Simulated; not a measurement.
# Geometry relaxation, with input and output: Mn2Sb (part 1 of 2)

The run: geometry relaxation of Mn2Sb (P4mm, 6 atoms in the cell). Method and program: DFT, PBE, plane waves, PAW, spin-polarised.

The structure derives from an entry of the Crystallography Open Database. Figures and captions count atoms from 1; the log counts them from 0 in places.

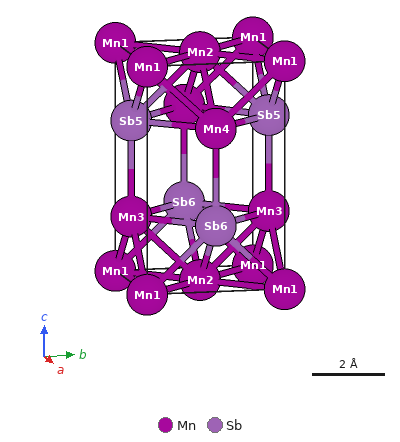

The structure as given in the input (ball-and-stick view of the cell of the calculation, seen slightly off an axis; atoms are numbered from 1 in the order of the input).

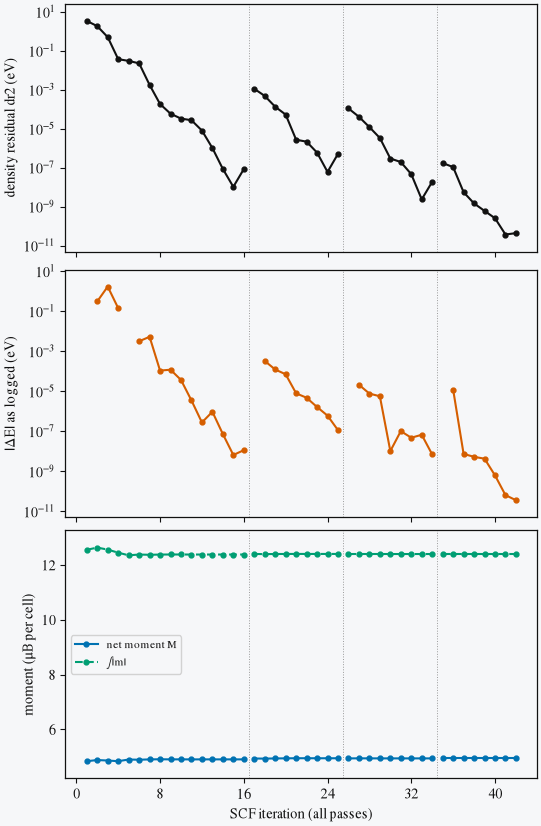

Convergence of the self-consistent field: density residual dr2, size of the energy change and magnetic moment against the SCF iteration. The dotted lines part the SCF passes of the relaxation: geometry steps, rejected trials and re-solves on a re-selected basis. The passes take 16, 9, 9 and 8 iterations. The net moment goes from 4.8 to 4.9 μB per cell.

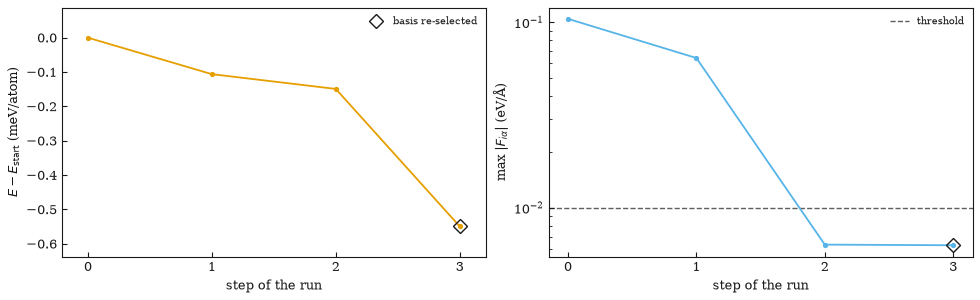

Progress of the relaxation, step by step (the first geometry is step 0 here and step 1 in the log). Sb6 moves most relative to the cell: 0.009 Å. Largest moves by element: Sb 0.009 Å, Mn 0.004 Å. Among the contacts that change: Mn4–Sb6 2.751 → 2.741 Å, Mn3–Sb5 2.715 → 2.707 Å, Mn1–Sb6 2.714 → 2.722 Å, Mn1–Sb5 2.707 → 2.712 Å. The space group stays P4mm (No. 99). The energy falls by 0.1 meV per atom in 2 geometry steps. Largest force component: 0.1 eV/Å at the start, 0.0063 eV/Å at the end. The pressure goes from 2.01 to 1.88 GPa. A last SCF at the same geometry on a re-selected plane-wave basis shifts the energy by −0.4 meV per atom. (Atoms are counted from 1 in the order of the input.)

The input that produced these results follows, with the program's output.

Input:
```yaml
crystal:
  lattice:
    - [3.9314786799, 0.0, 0.0]
    - [0.0, 3.9314786799, 0.0]
    - [0.0, 0.0, 6.4518772427]
  atoms:
    - { symbol: Mn, position: [0.0, 0.0, -0.001486988], spin: 2.74 }
    - { symbol: Mn, position: [0.5, 0.5, -0.001486988], spin: 2.74 }
    - { symbol: Mn, position: [0.5, 0.0, 0.2892405126], spin: 3.84 }
    - { symbol: Mn, position: [0.0, 0.5, 0.715038846], spin: -3.77 }
    - { symbol: Sb, position: [0.5, 0.0, 0.710054994] }
    - { symbol: Sb, position: [0.0, 0.5, 0.2886396233] }
basis:
  ecutwfc: 300
  ecutrho_ratio: 4
kpoints:
  mp_grid: { grid: [4, 4, 4] }
hamiltonian:
  xc: pbe
scf:
  occupations: { method: gaussian, width: 0.05 }
output:
  forces: true
  stress: true
  eigenvalues: true
  populations: true
magnetization:
  spin_polarized: true
relax:
  f_tol: 0.01
  max_steps: 40
  cell: { stress_tol: 0.1, fix: [volume] }
```

Launched with:
```bash
dft run input.yaml --threads 1 --pin off --max-ram 2560MiB --backend cpu --events-out ev --progress --plain --runs-dir out
```

What the program printed:
```
Warning: basis.ecutwfc = 300 eV is below the records' recommended 420 eV, and the density's cutoff is lower with it unless basis.ecutrho_ratio is high enough to keep the records' density cutoff: compare with a run at a higher cutoff
Warning: basis.ecutrho_ratio = 4 (ecutrho = 1200 eV) is below the records' recommended 1680 eV
Engine: dft, aarch64-unknown-linux-gnu
Pseudopotentials: kind: paw
Pseudopotential: Mn, paw, valence charge 15, recommended cutoff 420 eV (normal), Mn.paw
Pseudopotential: Sb, paw, valence charge 15, recommended cutoff 420 eV (normal), Sb.paw
Functional definition: PBE
  parameter kappa = 0.804
  parameter beta = 0.06672455060314922
  exchange = pbe_x(kappa = kappa, mu = beta*pi^2/3)
  correlation = pbe_c(beta = beta)
Crystal: 6 atoms, lattice volume = 99.724 Å³
Basis set: ecut = 300 eV, 1171 PW (Γ), exchange–correlation on 48×48×80 points (8 copies of the dense FFT grid, shifted against one another)
Bands: 62, of which v1, the nominal top of the filled ones, is band 45 counted from 1 (44 counted from 0)
Symmetry: 8 space group operations
Space group: P4mm (ITA 99), of the structure as read, at distance tolerance 4.6e-5 Å
Magnetic group: BNS 99.163 (UNI 823), of the structure as read, at distance tolerance 4.6e-5 Å
k-points: 18 of 64 (time reversal used)
Non-local potential: Mn, projectors of the file, l = 0: 3, l = 1: 2, l = 2: 3, l = 3: 1
Non-local potential: Sb, projectors of the file, l = 0: 2, l = 1: 2, l = 2: 2, l = 3: 2
PAW form: soft (Blöchl's): semilocal exchange-correlation on the pseudo side does not see the compensation charge
PAW one-centre angular grid: Mn, 590 points (default); XC on 64 Gauss nodes
PAW one-centre angular grid: Sb, 590 points (default); XC on 64 Gauss nodes
Initial density: superposition of atomic densities (chi_scale 0.1, normalization cell)
Starting moments: Σ|m| = 13.09 μB on 4 of 6 sites
Initial wavefunctions: pseudopotential atomic-orbital guess
Functional: x = pbe(κ = 0.804, μ = 0.2195149727645171), c = pbe(β = 0.06672455060314922)
SCF iter   1: F=—  HF=-28560.720392 eV  |F-HF|=—  |Δ(HF+E_count)|=         —  Δρ=2.09e-2 (↑1.92e-2 ↓2.09e-2)  dr2=3.43e0  dr2_m=1.03e-1  M=4.837 μB ∫|m|=12.558 μB  β_m=0.30  ethr=3.10e-3  ⟨swp⟩=5.6  Hψ=8103  notcnv=0  defer=20
Mixer restart at iter 1: flushing history
preconditioner: auto → Resta (q_TF=auto, 2.682 Å⁻¹)  ε∞=4.3  [insulator: Δε(μ)=0.063 eV  Ē_g=15.652 eV  σ=0.050 eV  W_gap=0.62  n_scr=36 (ndim 8)  ℏωp=28.3 eV  f_vac=0.000  D(μ)=3.43/eV (n_scr^D=28)  ε∞_Penn≈4.3]
spin=Collinear: Resta preconditioning applied to the charge; magnetization (m = ρ↑ − ρ↓) channel mixes plain (no charge-response kernel on spin).
SCF iter   2: F=—  HF=-28561.033768 eV  |F-HF|=—  |Δ(HF+E_count)|=   3.13e-1  Δρ=1.52e-2 (↑1.28e-2 ↓1.52e-2)  dr2=1.84e0  dr2_m=6.02e-2  M=4.880 μB ∫|m|=12.638 μB  β_m=0.52  ethr=3.10e-3  ⟨swp⟩=2.0  Hψ=2886  notcnv=0  defer=305
preconditioner: auto → Kerker (q_TF=auto, 2.682 Å⁻¹)  [metal: Δε(μ)=0.013 eV  Ē_g=7.107 eV  σ=0.050 eV  W_gap=0.14  n_scr=36 (ndim 8)  ℏωp=22.9 eV  f_vac=0.000  D(μ)=3.55/eV (n_scr^D=36)]
spin=Collinear: Kerker preconditioning applied to the charge; magnetization (m = ρ↑ − ρ↓) channel mixes plain (no charge-response kernel on spin).
SCF iter   3: F=—  HF=-28562.754600 eV  |F-HF|=—  |Δ(HF+E_count)|=    1.72e0  Δρ=7.94e-3 (↑6.56e-3 ↓7.94e-3)  dr2=5.03e-1  dr2_m=1.35e-2  M=4.862 μB ∫|m|=12.564 μB  β_m=0.61  ethr=2.04e-3  ⟨swp⟩=2.2  Hψ=3016  notcnv=0  defer=307
SCF iter   4: F=—  HF=-28562.898901 eV  |F-HF|=—  |Δ(HF+E_count)|=   1.44e-1  Δρ=5.85e-3 (↑5.85e-3 ↓4.01e-3)  dr2=3.72e-2  dr2_m=1.47e-2  M=4.838 μB ∫|m|=12.452 μB  β_m=0.80  ethr=5.59e-4  ⟨swp⟩=2.3  Hψ=3323  notcnv=0  defer=296
SCF iter   5: F=—  HF=-28562.927830 eV  |F-HF|=—  |Δ(HF+E_count)|=         —  Δρ=5.48e-3 (↑3.20e-3 ↓5.48e-3)  dr2=3.03e-2  dr2_m=9.65e-3  M=4.899 μB ∫|m|=12.356 μB  β_m=0.80  ethr=4.13e-5  ⟨swp⟩=2.0  Hψ=3862  notcnv=0  defer=296
Mixer restart at iter 5: flushing history
SCF iter   6: F=—  HF=-28562.931019 eV  |F-HF|=—  |Δ(HF+E_count)|=   3.19e-3  Δρ=3.78e-3 (↑3.78e-3 ↓2.20e-3)  dr2=2.27e-2  dr2_m=2.19e-3  M=4.891 μB ∫|m|=12.384 μB  β_m=0.66  ethr=3.37e-5  ⟨swp⟩=2.0  Hψ=4104  notcnv=0  defer=296
SCF iter   7: F=—  HF=-28562.925688 eV  |F-HF|=—  |Δ(HF+E_count)|=   5.33e-3  Δρ=1.03e-3 (↑4.60e-4 ↓1.03e-3)  dr2=1.77e-3  dr2_m=2.54e-4  M=4.903 μB ∫|m|=12.375 μB  β_m=0.77  ethr=2.52e-5  ⟨swp⟩=2.0  Hψ=4142  notcnv=0  defer=296
SCF iter   8: F=—  HF=-28562.925797 eV  |F-HF|=—  |Δ(HF+E_count)|=   1.09e-4  Δρ=3.23e-4 (↑3.23e-4 ↓2.59e-4)  dr2=1.85e-4  dr2_m=2.87e-5  M=4.908 μB ∫|m|=12.383 μB  β_m=0.88  ethr=1.96e-6  ⟨swp⟩=2.0  Hψ=2685  notcnv=0  defer=296
SCF iter   9: F=—  HF=-28562.925917 eV  |F-HF|=—  |Δ(HF+E_count)|=   1.21e-4  Δρ=2.96e-4 (↑1.55e-4 ↓2.96e-4)  dr2=5.90e-5  dr2_m=3.11e-5  M=4.904 μB ∫|m|=12.386 μB  β_m=0.75  ethr=2.05e-7  ⟨swp⟩=2.0  Hψ=3801  notcnv=0  defer=296
SCF iter  10: F=—  HF=-28562.925880 eV  |F-HF|=—  |Δ(HF+E_count)|=   3.72e-5  Δρ=9.96e-5 (↑6.30e-5 ↓9.96e-5)  dr2=3.31e-5  dr2_m=2.00e-6  M=4.905 μB ∫|m|=12.386 μB  β_m=0.88  ethr=6.56e-8  ⟨swp⟩=2.0  Hψ=3542  notcnv=0  defer=296
SCF iter  11: F=—  HF=-28562.925884 eV  |F-HF|=—  |Δ(HF+E_count)|=   3.52e-6  Δρ=9.95e-5 (↑9.95e-5 ↓6.83e-5)  dr2=2.73e-5  dr2_m=4.49e-7  M=4.903 μB ∫|m|=12.384 μB  β_m=0.81  ethr=3.67e-8  ⟨swp⟩=2.0  Hψ=2813  notcnv=0  defer=296
SCF iter  12: F=—  HF=-28562.925884 eV  |F-HF|=—  |Δ(HF+E_count)|=   2.80e-7  Δρ=5.12e-5 (↑4.90e-5 ↓5.12e-5)  dr2=8.04e-6  dr2_m=3.98e-7  M=4.904 μB ∫|m|=12.385 μB  β_m=0.67  ethr=3.04e-8  ⟨swp⟩=2.0  Hψ=2558  notcnv=0  defer=296
SCF iter  13: F=—  HF=-28562.925883 eV  |F-HF|=—  |Δ(HF+E_count)|=   9.55e-7  Δρ=2.28e-5 (↑1.64e-5 ↓2.28e-5)  dr2=1.02e-6  dr2_m=1.52e-7  M=4.904 μB ∫|m|=12.385 μB  β_m=0.84  ethr=8.93e-9  ⟨swp⟩=2.0  Hψ=2500  notcnv=0  defer=296
SCF iter  14: F=—  HF=-28562.925883 eV  |F-HF|=—  |Δ(HF+E_count)|=   7.36e-8  Δρ=5.82e-6 (↑5.82e-6 ↓5.20e-6)  dr2=8.56e-8  dr2_m=1.52e-8  M=4.904 μB ∫|m|=12.385 μB  β_m=0.88  ethr=1.14e-9  ⟨swp⟩=1.9  Hψ=3113  notcnv=0  defer=296
SCF iter  15: F=—  HF=-28562.925883 eV  |F-HF|=—  |Δ(HF+E_count)|=   6.63e-9  Δρ=2.68e-6 (↑2.33e-6 ↓2.68e-6)  dr2=1.04e-8  dr2_m=3.39e-9  M=4.904 μB ∫|m|=12.385 μB  β_m=0.94  ethr=9.51e-11  ⟨swp⟩=2.0  Hψ=3121  notcnv=0  defer=296
SCF iter  16: F=-28562.925883 eV  HF=-28562.925883 eV  |F-HF|=7.97e-8  |Δ(HF+E_count)|=   1.15e-8  Δρ=4.82e-6 (↑2.60e-6 ↓4.82e-6)  dr2=8.45e-8  dr2_m=1.43e-9  M=4.904 μB ∫|m|=12.385 μB  ethr=1.15e-11  ⟨swp⟩=7.4  Hψ=8819  notcnv=0
SCF 1 converged in 16 iterations: F = -28562.925883 eV  dr2 = 8.45e-8
  greatest PAW one-centre occupation: 1.003 electrons in one spin orbital (limit 2), on the Mn atom at site 2 (counted from 0), in its partial waves of l = 1
relax step   1: F+E_penalty+E_count = -28562.92588290 eV  Δ(F+E_penalty+E_count) = +0.000e0 eV  max|allowed force component| = 1.044e-1 eV/Å  Δτ_max = 0.0000 Å  P = +2.014 GPa  Ω = 99.724 Å³  fix = [volume]  reactions: volume +2.014 GPa  (16 SCF iters, dr2 threshold 1.00e-7 eV, accepted)
Initial density: handed on by an earlier stage of this run
Starting moments: Σ|m| = 13.09 μB on 4 of 6 sites; this step starts from the density that it was given
Initial wavefunctions: those handed on with the density
iter 1 solved again at ethr=1.30e-6 eV; its pass at ethr=3.10e-3 eV (dr2=1.17e-3 eV) is discarded
SCF iter   1: F=—  HF=-28562.926656 eV  |F-HF|=—  |Δ(HF+E_count)|=         —  Δρ=1.44e-3 (↑1.44e-3 ↓9.86e-4)  dr2=1.12e-3  dr2_m=1.15e-3  M=4.936 μB ∫|m|=12.405 μB  β_m=0.65  ethr=1.30e-6  ⟨swp⟩=2.0  Hψ=8006  notcnv=0
preconditioner: auto → Kerker (q_TF=auto, 1.977 Å⁻¹)  [metal: Δε(μ)=0.023 eV  Ē_g=7.065 eV  σ=0.050 eV  W_gap=0.25  n_scr=16 (ndim 8)  ℏωp=22.9 eV  f_vac=0.000  D(μ)=4.32/eV (n_scr^D=36)]
spin=Collinear: Kerker preconditioning applied to the charge; magnetization (m = ρ↑ − ρ↓) channel mixes plain (no charge-response kernel on spin).
SCF iter   2: F=—  HF=-28562.926326 eV  |F-HF|=—  |Δ(HF+E_count)|=   3.30e-4  Δρ=4.60e-4 (↑2.51e-4 ↓4.60e-4)  dr2=4.83e-4  dr2_m=4.70e-5  M=4.932 μB ∫|m|=12.400 μB  β_m=0.51  ethr=1.24e-6  ⟨swp⟩=2.2  Hψ=3268  notcnv=0
SCF iter   3: F=—  HF=-28562.926450 eV  |F-HF|=—  |Δ(HF+E_count)|=   1.24e-4  Δρ=3.63e-4 (↑3.63e-4 ↓3.50e-4)  dr2=1.34e-4  dr2_m=1.06e-4  M=4.938 μB ∫|m|=12.404 μB  β_m=0.70  ethr=5.37e-7  ⟨swp⟩=2.1  Hψ=3515  notcnv=0
SCF iter   4: F=—  HF=-28562.926521 eV  |F-HF|=—  |Δ(HF+E_count)|=   7.13e-5  Δρ=9.82e-5 (↑8.33e-5 ↓9.82e-5)  dr2=5.31e-5  dr2_m=2.20e-6  M=4.942 μB ∫|m|=12.405 μB  β_m=0.85  ethr=1.49e-7  ⟨swp⟩=2.0  Hψ=2787  notcnv=0
SCF iter   5: F=—  HF=-28562.926514 eV  |F-HF|=—  |Δ(HF+E_count)|=   7.98e-6  Δρ=4.04e-5 (↑4.04e-5 ↓3.02e-5)  dr2=2.72e-6  dr2_m=2.20e-7  M=4.946 μB ∫|m|=12.407 μB  β_m=0.86  ethr=5.90e-8  ⟨swp⟩=2.0  Hψ=2983  notcnv=0
SCF iter   6: F=—  HF=-28562.926518 eV  |F-HF|=—  |Δ(HF+E_count)|=   4.80e-6  Δρ=3.01e-5 (↑2.12e-5 ↓3.01e-5)  dr2=2.16e-6  dr2_m=1.17e-7  M=4.946 μB ∫|m|=12.406 μB  β_m=0.82  ethr=3.02e-9  ⟨swp⟩=2.0  Hψ=3660  notcnv=0
SCF iter   7: F=—  HF=-28562.926520 eV  |F-HF|=—  |Δ(HF+E_count)|=   1.65e-6  Δρ=1.57e-5 (↑1.57e-5 ↓1.03e-5)  dr2=5.93e-7  dr2_m=3.55e-8  M=4.945 μB ∫|m|=12.406 μB  β_m=0.78  ethr=2.40e-9  ⟨swp⟩=2.0  Hψ=3547  notcnv=0
SCF iter   8: F=—  HF=-28562.926521 eV  |F-HF|=—  |Δ(HF+E_count)|=   6.13e-7  Δρ=3.70e-6 (↑3.70e-6 ↓3.01e-6)  dr2=6.05e-8  dr2_m=8.28e-10  M=4.945 μB ∫|m|=12.406 μB  β_m=0.89  ethr=6.59e-10  ⟨swp⟩=2.0  Hψ=3552  notcnv=0
SCF iter   9: F=-28562.926520 eV  HF=-28562.926521 eV  |F-HF|=4.81e-7  |Δ(HF+E_count)|=   1.15e-7  Δρ=1.11e-5 (↑7.92e-6 ↓1.11e-5)  dr2=5.13e-7  dr2_m=8.18e-9  M=4.945 μB ∫|m|=12.406 μB  ethr=6.72e-11  ⟨swp⟩=1.3  Hψ=5600  notcnv=0
SCF 2 converged in 9 iterations: F = -28562.926520 eV  dr2 = 5.13e-7
relax step   2: F+E_penalty+E_count = -28562.92652020 eV  Δ(F+E_penalty+E_count) = -6.373e-4 eV  max|allowed force component| = 6.420e-2 eV/Å  Δτ_max = 0.0136 Å  P = +1.825 GPa  Ω = 99.724 Å³  energy of the carried Pulay correction = +3.131e-14 eV  fix = [volume]  reactions: volume +1.825 GPa  (9 SCF iters, dr2 threshold 6.00e-7 eV, accepted)
iter 1 solved again at ethr=1.24e-7 eV; its pass at ethr=3.10e-3 eV (dr2=1.12e-4 eV) is discarded
```

Time and hardware: the run behind this (6 atoms in its input) took 2.3 min of wall time on one thread of Arm Neoverse N1, with a peak memory of 0.42 GiB. The host was shared, and the program was a development build.
